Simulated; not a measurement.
**Single-point calculation of GdTiClO3 (part 1 of 2)**

- system: GdTiClO3 (12 atoms in the cell)
- method: DFT PBEsol, scalar-relativistic, plane waves, PAW, spin-polarised

The structure derives from a Materials Project entry. Figures and captions count atoms from 1; the log counts them from 0 in places.

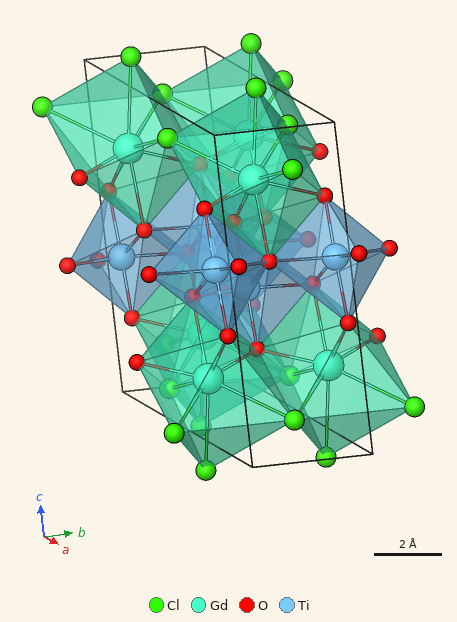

*The structure (polyhedral view of the cell 2 times as large as that of the calculation, set on its symmetry axes, seen slightly off an axis; polyhedra are completed across the faces of the cell). An atom can appear more than once, as a periodic image.*

Key numbers

- outcome: converged
- space group (tolerance 0.01 Å): C2/m (12)
- electrons treated: 110
- free energy: −28912.7056 eV
- Fermi energy: 8.650 eV
- gap on the k-point mesh: 3.04 eV
- net moment of the cell: 14.00 μB
- integrated absolute moment: 14.03 μB
- pressure: −4.03 GPa
- largest force (length of the vector): 0.334 eV/Å
- hardware: 8 threads of AMD EPYC (Zen 3), 32 GiB of memory available, shared host
- wall time: 23 s (CPU time 2.6 min)
- peak memory: 1.3 GiB

Remarks

The electronic state found may not be the lowest one. Semilocal DFT without U tends to delocalise the f electrons of such compounds and to underestimate the gap.

Input
```yaml
crystal:
  lattice:
    - [4.89852516, -1.9658717, 0.0]
    - [4.89852516, 1.9658717, 0.0]
    - [-2.89417109, 0.0, 9.60692675]
  atoms:
    - { symbol: Cl, position: [0.38777235, 0.38777235, 0.09711665] }
    - { symbol: Cl, position: [0.61222765, 0.61222765, 0.90288335] }
    - { symbol: Gd, position: [0.72017105, 0.72017105, 0.20368712], spin: 7.0 }
    - { symbol: Gd, position: [0.27982895, 0.27982895, 0.79631288], spin: 7.0 }
    - { symbol: O, position: [0.14911188, 0.14911188, 0.25601105] }
    - { symbol: O, position: [0.85088812, 0.85088812, 0.74398895] }
    - { symbol: O, position: [0.33226464, 0.33226464, 0.56224527] }
    - { symbol: O, position: [0.66773536, 0.66773536, 0.43775473] }
    - { symbol: O, position: [0.07791844, 0.07791844, 0.62216173] }
    - { symbol: O, position: [0.92208156, 0.92208156, 0.37783827] }
    - { symbol: Ti, position: [0.1201664, 0.1201664, 0.43325758] }
    - { symbol: Ti, position: [0.8798336, 0.8798336, 0.56674242] }
basis:
  ecutwfc: 420
kpoints:
  mp_grid: { grid: [6, 6, 2] }
hamiltonian:
  xc: pbesol
scf:
  occupations: { method: gaussian, width: 0.1 }
  lower_state_search: "off"
output:
  forces: true
  stress: true
  eigenvalues: true
  populations: true
  hubbard: { sites: [{ species: Gd, l: f }] }
magnetization:
  spin_polarized: true
```

Launch command:
```bash
dft run input.yaml --threads 8 --pin off --max-ram 14336MiB --backend cpu --events-out ev --progress --plain --runs-dir out
```

Output
```
Gd: projections on atomic orbitals take those of the free atom [Kr 4d10] 4f7 5s2 5p6 5d1 6s2, of charge +0.00 (hamiltonian.pseudopotentials.projection_atoms); the dataset's partial waves leave at most 2.5e-4 of an orbital's norm unspanned inside its sphere
Engine: dft, x86_64-unknown-linux-gnu
Pseudopotentials: kind: paw
Pseudopotential: Cl, paw, valence charge 7, recommended cutoff 420 eV (normal), Cl.paw
Pseudopotential: Gd, paw, valence charge 18, recommended cutoff 420 eV (normal), Gd.paw
Pseudopotential: O, paw, valence charge 6, recommended cutoff 420 eV (normal), O.paw
Pseudopotential: Ti, paw, valence charge 12, recommended cutoff 420 eV (normal), Ti.paw
Functional definition: PBEsol
  exchange = pbesol_x
  correlation = pbesol_c
Crystal: 12 atoms, lattice volume = 185.027 Å³
Basis set: ecut = 420 eV, 3615 PW (Γ), exchange–correlation on 72×72×144 points (8 copies of the dense FFT grid, shifted against one another)
Bands: 75, of which v1, the nominal top of the filled ones, is band 55 counted from 1 (54 counted from 0)
Symmetry: 4 space group operations
Space group: C2/m (ITA 12), of the structure as read, at distance tolerance 5.7e-5 Å
Magnetic group: BNS 12.58 (UNI 65), of the structure as read, at distance tolerance 5.7e-5 Å
k-points: 26 of 72
Non-local potential: Cl, projectors of the file, l = 0: 2, l = 1: 2, l = 2: 2
Non-local potential: Gd, projectors of the file, l = 0: 3, l = 1: 2, l = 2: 2, l = 3: 3
Non-local potential: O, projectors of the file, l = 0: 2, l = 1: 2, l = 2: 1
Non-local potential: Ti, projectors of the file, l = 0: 3, l = 1: 2, l = 2: 3, l = 3: 1
PAW form: soft (Blöchl's): semilocal exchange-correlation on the pseudo side does not see the compensation charge
PAW frozen core: Cl, regenerated for the run's functional, and the local potential with it (the file was generated under x = pbe(κ = 0.804, μ = 0.2195149727645171), c = pbe(β = 0.06672455060314922))
PAW frozen core: Gd, regenerated for the run's functional, and the local potential with it (the file was generated under x = pbe(κ = 0.804, μ = 0.2195149727645171), c = pbe(β = 0.06672455060314922))
PAW frozen core: O, regenerated for the run's functional, and the local potential with it (the file was generated under x = pbe(κ = 0.804, μ = 0.2195149727645171), c = pbe(β = 0.06672455060314922))
PAW frozen core: Ti, regenerated for the run's functional, and the local potential with it (the file was generated under x = pbe(κ = 0.804, μ = 0.2195149727645171), c = pbe(β = 0.06672455060314922))
PAW one-centre angular grid: Cl, 110 points (default); XC on 64 Gauss nodes
PAW one-centre angular grid: Gd, 590 points (default); XC on 64 Gauss nodes
PAW one-centre angular grid: O, 110 points (default); XC on 64 Gauss nodes
PAW one-centre angular grid: Ti, 590 points (default); XC on 64 Gauss nodes
Initial density: superposition of atomic densities (chi_scale 0.1, normalization cell, long waves kept (reshape's long-wave potential 0.53 eV rms))
Starting moments: Σ|m| = 14 μB on 2 of 12 sites
Initial wavefunctions: pseudopotential atomic-orbital guess
Functional: x = pbesol(κ = 0.804, μ = 0.12345679012345678), c = pbesol(β = 0.046)
SCF iter   1: F=—  HF=-28937.290638 eV  |F-HF|=—  |Δ(HF+E_count)|=         —  Δρ=5.04e-1 (↑1.89e-1 ↓5.04e-1)  dr2=1.17e3  dr2_m=5.26e1  M=1.393 μB ∫|m|=1.564 μB  β_m=0.02  ethr=3.10e-3  ⟨swp⟩=5.8  Hψ=15494  notcnv=0
Mixer restart at iter 1: flushing history
preconditioner: auto → Kerker (q_TF=auto, 2.502 Å⁻¹)  [metal: Δε(μ)=0.005 eV  Ē_g=10.933 eV  σ=0.100 eV  W_gap=0.03  n_scr=42 (ndim 8)  ℏωp=25.9 eV  f_vac=0.016  D(μ)=12.14/eV (n_scr^D=114)]
spin=Collinear: Kerker preconditioning applied to the charge; magnetization (m = ρ↑ − ρ↓) channel mixes plain (no charge-response kernel on spin).
SCF iter   2: F=—  HF=-28912.623125 eV  |F-HF|=—  |Δ(HF+E_count)|=    2.47e1  Δρ=1.92e-1 (↑1.60e-1 ↓1.92e-1)  dr2=3.23e2  dr2_m=5.43e0  M=8.240 μB ∫|m|=8.245 μB  β_m=0.05  ethr=3.10e-3  ⟨swp⟩=2.8  Hψ=7445  notcnv=0  defer=605
Mixer restart at iter 2: flushing history
SCF iter   3: F=—  HF=-28909.691559 eV  |F-HF|=—  |Δ(HF+E_count)|=    2.93e0  Δρ=1.67e-1 (↑1.43e-1 ↓1.67e-1)  dr2=9.41e0  dr2_m=3.93e1  M=14.000 μB ∫|m|=14.158 μB  β_m=0.15  ethr=3.10e-3  ⟨swp⟩=3.8  Hψ=8078  notcnv=0  defer=399
Mixer restart at iter 3: flushing history
SCF iter   4: F=—  HF=-28909.158008 eV  |F-HF|=—  |Δ(HF+E_count)|=   5.34e-1  Δρ=1.42e-1 (↑1.22e-1 ↓1.42e-1)  dr2=8.83e0  dr2_m=2.86e1  M=14.000 μB ∫|m|=14.082 μB  β_m=0.26  ethr=3.10e-3  ⟨swp⟩=1.6  Hψ=4897  notcnv=0  defer=329
Mixer restart at iter 4: flushing history
SCF iter   5: F=—  HF=-28908.178834 eV  |F-HF|=—  |Δ(HF+E_count)|=   9.79e-1  Δρ=1.09e-1 (↑9.37e-2 ↓1.09e-1)  dr2=7.94e0  dr2_m=1.64e1  M=14.000 μB ∫|m|=14.020 μB  β_m=0.45  ethr=3.10e-3  ⟨swp⟩=2.0  Hψ=5158  notcnv=0  defer=329
Mixer restart at iter 5: flushing history
SCF iter   6: F=—  HF=-28906.699081 eV  |F-HF|=—  |Δ(HF+E_count)|=    1.48e0  Δρ=6.56e-2 (↑5.62e-2 ↓6.56e-2)  dr2=6.54e0  dr2_m=5.54e0  M=14.000 μB ∫|m|=14.002 μB  β_m=0.82  ethr=3.10e-3  ⟨swp⟩=2.0  Hψ=6243  notcnv=0  defer=349
Mixer restart at iter 6: flushing history
SCF iter   7: F=—  HF=-28906.147925 eV  |F-HF|=—  |Δ(HF+E_count)|=   5.51e-1  Δρ=2.44e-2 (↑2.17e-2 ↓2.44e-2)  dr2=4.19e0  dr2_m=4.11e-1  M=14.000 μB ∫|m|=14.001 μB  β_m=0.30  ethr=3.10e-3  ⟨swp⟩=2.3  Hψ=6031  notcnv=0  defer=379
Mixer restart at iter 7: flushing history
spin-set hold released at iteration 7 (site moments contracting): the magnetisation degrees of freedom join the quasi-Newton model from the next iteration; the mixer history was flushed
SCF iter   8: F=—  HF=-28909.550759 eV  |F-HF|=—  |Δ(HF+E_count)|=    3.40e0  Δρ=2.01e-2 (↑1.67e-2 ↓2.01e-2)  dr2=2.44e0  dr2_m=2.86e-1  M=14.000 μB ∫|m|=14.005 μB  β_m=0.65  ethr=3.10e-3  ⟨swp⟩=1.9  Hψ=6005  notcnv=0  defer=515
SCF iter   9: F=—  HF=-28912.727171 eV  |F-HF|=—  |Δ(HF+E_count)|=    3.18e0  Δρ=4.57e-3 (↑4.57e-3 ↓3.41e-3)  dr2=2.35e-1  dr2_m=3.30e-3  M=14.000 μB ∫|m|=14.027 μB  β_m=0.73  ethr=2.21e-3  ⟨swp⟩=2.8  Hψ=8169  notcnv=0  defer=491
SCF iter  10: F=—  HF=-28912.718456 eV  |F-HF|=—  |Δ(HF+E_count)|=   8.72e-3  Δρ=2.68e-3 (↑2.68e-3 ↓2.61e-3)  dr2=1.18e-1  dr2_m=1.87e-4  M=14.000 μB ∫|m|=14.027 μB  β_m=0.86  ethr=2.14e-4  ⟨swp⟩=2.2  Hψ=4740  notcnv=0  defer=471
SCF iter  11: F=—  HF=-28912.715690 eV  |F-HF|=—  |Δ(HF+E_count)|=   2.77e-3  Δρ=2.73e-3 (↑2.73e-3 ↓2.50e-3)  dr2=7.41e-2  dr2_m=1.37e-4  M=14.000 μB ∫|m|=14.023 μB  β_m=0.70  ethr=1.07e-4  ⟨swp⟩=2.4  Hψ=5784  notcnv=0  defer=471
SCF iter  12: F=—  HF=-28912.703431 eV  |F-HF|=—  |Δ(HF+E_count)|=   1.23e-2  Δρ=8.16e-4 (↑7.17e-4 ↓8.16e-4)  dr2=9.63e-3  dr2_m=2.41e-5  M=14.000 μB ∫|m|=14.027 μB  β_m=0.85  ethr=6.74e-5  ⟨swp⟩=2.2  Hψ=5649  notcnv=0  defer=471
SCF iter  13: F=—  HF=-28912.705939 eV  |F-HF|=—  |Δ(HF+E_count)|=   2.51e-3  Δρ=5.84e-4 (↑5.84e-4 ↓5.25e-4)  dr2=2.78e-3  dr2_m=1.38e-5  M=14.000 μB ∫|m|=14.028 μB  β_m=0.72  ethr=8.76e-6  ⟨swp⟩=2.0  Hψ=6080  notcnv=0  defer=473
SCF iter  14: F=—  HF=-28912.705564 eV  |F-HF|=—  |Δ(HF+E_count)|=   3.75e-4  Δρ=2.12e-4 (↑1.79e-4 ↓2.12e-4)  dr2=1.01e-3  dr2_m=2.06e-6  M=14.000 μB ∫|m|=14.026 μB  β_m=0.74  ethr=2.52e-6  ⟨swp⟩=2.0  Hψ=5870  notcnv=0  defer=473
SCF iter  15: F=—  HF=-28912.705590 eV  |F-HF|=—  |Δ(HF+E_count)|=   2.56e-5  Δρ=1.19e-4 (↑1.19e-4 ↓1.19e-4)  dr2=6.21e-4  dr2_m=1.45e-7  M=14.000 μB ∫|m|=14.027 μB  β_m=0.87  ethr=9.21e-7  ⟨swp⟩=3.0  Hψ=5586  notcnv=0  defer=468
SCF iter  16: F=—  HF=-28912.705570 eV  |F-HF|=—  |Δ(HF+E_count)|=   1.93e-5  Δρ=1.35e-4 (↑1.22e-4 ↓1.35e-4)  dr2=3.09e-4  dr2_m=4.95e-7  M=14.000 μB ∫|m|=14.027 μB  β_m=0.80  ethr=5.64e-7  ⟨swp⟩=2.0  Hψ=4880  notcnv=0  defer=468
SCF iter  17: F=—  HF=-28912.705502 eV  |F-HF|=—  |Δ(HF+E_count)|=   6.86e-5  Δρ=5.80e-5 (↑5.71e-5 ↓5.80e-5)  dr2=1.20e-4  dr2_m=2.28e-8  M=14.000 μB ∫|m|=14.027 μB  β_m=0.84  ethr=2.81e-7  ⟨swp⟩=2.0  Hψ=5281  notcnv=0  defer=468
SCF iter  18: F=—  HF=-28912.705484 eV  |F-HF|=—  |Δ(HF+E_count)|=   1.80e-5  Δρ=2.91e-5 (↑2.81e-5 ↓2.91e-5)  dr2=3.55e-5  dr2_m=3.59e-8  M=14.000 μB ∫|m|=14.027 μB  β_m=0.92  ethr=1.09e-7  ⟨swp⟩=2.0  Hψ=5656  notcnv=0  defer=468
SCF iter  19: F=—  HF=-28912.705560 eV  |F-HF|=—  |Δ(HF+E_count)|=   7.62e-5  Δρ=2.18e-5 (↑2.13e-5 ↓2.18e-5)  dr2=7.99e-6  dr2_m=3.76e-8  M=14.000 μB ∫|m|=14.027 μB  β_m=0.95  ethr=3.23e-8  ⟨swp⟩=2.0  Hψ=5208  notcnv=0  defer=468
SCF iter  20: F=—  HF=-28912.705563 eV  |F-HF|=—  |Δ(HF+E_count)|=   2.79e-6  Δρ=2.42e-5 (↑2.42e-5 ↓2.26e-5)  dr2=4.52e-6  dr2_m=6.79e-9  M=14.000 μB ∫|m|=14.027 μB  β_m=0.77  ethr=7.26e-9  ⟨swp⟩=2.0  Hψ=6188  notcnv=0  defer=468
SCF iter  21: F=—  HF=-28912.705562 eV  |F-HF|=—  |Δ(HF+E_count)|=   6.00e-7  Δρ=7.57e-6 (↑7.57e-6 ↓7.20e-6)  dr2=6.80e-7  dr2_m=3.97e-9  M=14.000 μB ∫|m|=14.027 μB  β_m=0.79  ethr=4.11e-9  ⟨swp⟩=2.0  Hψ=5469  notcnv=0  defer=468
SCF iter  22: F=—  HF=-28912.705562 eV  |F-HF|=—  |Δ(HF+E_count)|=   1.20e-7  Δρ=2.86e-6 (↑2.86e-6 ↓2.82e-6)  dr2=1.32e-7  dr2_m=6.81e-11  M=14.000 μB ∫|m|=14.027 μB  β_m=0.90  ethr=6.18e-10  ⟨swp⟩=2.0  Hψ=4960  notcnv=0  defer=468
SCF iter  23: F=-28912.705562 eV  HF=-28912.705563 eV  |F-HF|=7.68e-8  |Δ(HF+E_count)|=   7.75e-8  Δρ=3.41e-6 (↑3.41e-6 ↓3.35e-6)  dr2=8.94e-8  dr2_m=1.86e-10  M=14.000 μB ∫|m|=14.027 μB  ethr=9.09e-11  ⟨swp⟩=12.8  Hψ=19288  notcnv=0
SCF 1 converged in 23 iterations: F = -28912.705562 eV  dr2 = 8.94e-8
  greatest PAW one-centre occupation: 0.999 electrons in one spin orbital (limit 2), on the Ti atom at site 11 (counted from 0), in its partial waves of l = 0
```

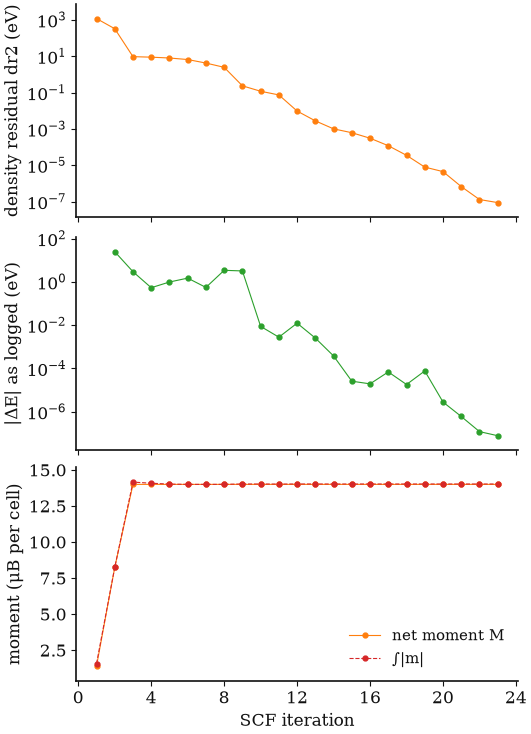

*Convergence of the self-consistent field: density residual dr2, size of the energy change and magnetic moment against the SCF iteration.*

The residual falls at every step. The net moment goes from 1.4 to 14.0 μB per cell.

```
SCF converged after 23 iterations
Magnetization: 14.0000 μB (62.0000 up, 48.0000 down)
Absolute magnetization: 14.0276 μB (∫|ρ↑−ρ↓|, with the PAW one-centre terms)
Spin contamination: 0.0146 ħ² per cell (⟨S²⟩ above its minimum at these occupations)
Per-site moments (μB) at R_I (Å): [(8.604179153739833e-6, 1.1945342526399851), (8.60417915404821e-6, 1.1945342526399851), (6.754171500093056, 0.9071028368612792), (6.754171500093058, 0.907102836861279), (0.0054700629833563, 0.7754583169128036), (0.005470062983356604, 0.775458316912804), (0.004203062338336349, 0.8323658420220718), (0.004203062338336991, 0.8323658420220718), (0.000555857763265414, 0.7664916628847381), (0.000555857763265187, 0.766491662884738), (0.0025650177853855666, 0.766491662884738), (0.0025650177853857453, 0.7664916628847381)]
Free energy (F): -28912.705562 eV
Harris-Foulkes:  -28912.705563 eV  (|F-HF|=7.68e-8)
Internal energy: -28912.705562 eV  (E = F + TS)
E sigma→0 (E₀):  -28912.705562 eV
Fermi energy:    8.650039 eV
```
